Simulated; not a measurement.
**Single-point calculation, with input and output: BSiH₃Cl**

The run: single-point calculation of BSiH₃Cl, multiplicity 2. Method and program: UKS PBE-D4/def2-TZVPP.

The geometry comes from this level: PBE0-D4/def2-TZVP.

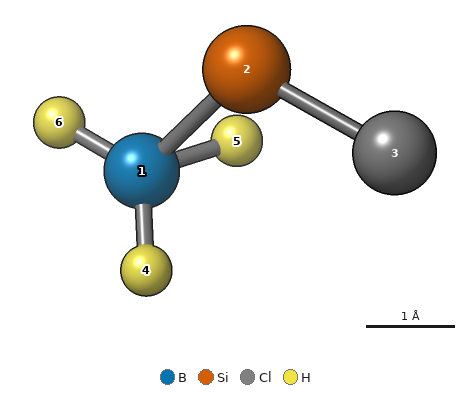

*The structure (ball-and-stick view, seen at a tilt; atoms are numbered from 1 in the order of the input).*

Bond lengths as drawn: B–H 1.19 to 1.29 Å, B–Si 1.96 Å and Cl–Si 2.06 Å.

### Input
```yaml
crystal:
  periodic: [false, false, false]
  atoms:
    - {symbol: B, position_ang: [0.481710, -0.297944, -1.304211]}
    - {symbol: Si, position_ang: [0.402425, 0.019222, 0.625062]}
    - {symbol: Cl, position_ang: [-1.040664, 1.375355, 1.189957]}
    - {symbol: H, position_ang: [0.157006, 0.669292, -1.926975]}
    - {symbol: H, position_ang: [-0.530165, -0.831047, -0.704705]}
    - {symbol: H, position_ang: [1.257561, -1.137093, -1.640863]}
basis:
  gaussian: {orbitals: def2-TZVPP}
magnetization: {spin_polarized: true, initial_magnetization: 1}
hamiltonian: {xc: pbe, dispersion: d4}
```

Hardware: 2 threads of Intel Xeon, 31 GiB of memory available, shared host.

Launched with:
```bash
dft run in.yaml --threads 2 --pin off --events-out ev --progress --plain --max-ram 4352MiB
```

### The program's output
```
Functional definition: PBE
  name "PBE"
  cite "Perdew, Burke & Ernzerhof, Phys. Rev. Lett. 77, 3865 (1996) doi:10.1103/PhysRevLett.77.3865"
  parent pbe
  parameter kappa = 0.804
  parameter beta = 0.06672455060314922
  exchange = pbe_x(kappa = kappa, mu = beta*pi^2/3)
  correlation = pbe_c(beta = beta)
928 factors; their error is unknown
mean field evaluation 1: about -21106.3926 eV, gradient 3.5e1 eV
mean field evaluation 2: about -21062.9655 eV, gradient 7.4e1 eV
mean field evaluation 4: about -21114.7884 eV, gradient 7.1e0 eV
mean field evaluation 8: about -21115.0838 eV, gradient 1.2e-1 eV
mean field evaluation 16: about -21115.0561 eV, gradient 4.6e-3 eV
mean field -21115.05607857 eV, -775.9639985882 hartree, gradient 3.3e-5 eV, S^2 0.756008; 0 other end points of the search recorded, 0 dependent functions left out
reference -21115.05611884 eV, -775.9640000685 hartree; 20, 19 occupied and 137, 138 virtual orbitals, 928 factors
Total energy: -21115.18041548 eV, -775.9685678857 hartree
```

### Summary

| quantity | value |
| --- | --- |
| outcome | converged |
| total energy | −21115.1804 eV |
| mean-field energy | −21115.0561 eV |
| dispersion energy | −0.1243 eV |
| ⟨S²⟩ | 0.756 |
| SCF solution under orbital rotations | stable |
| wall time | 1.7 s (CPU time 3.2 s) |
| peak memory | 0.21 GiB |
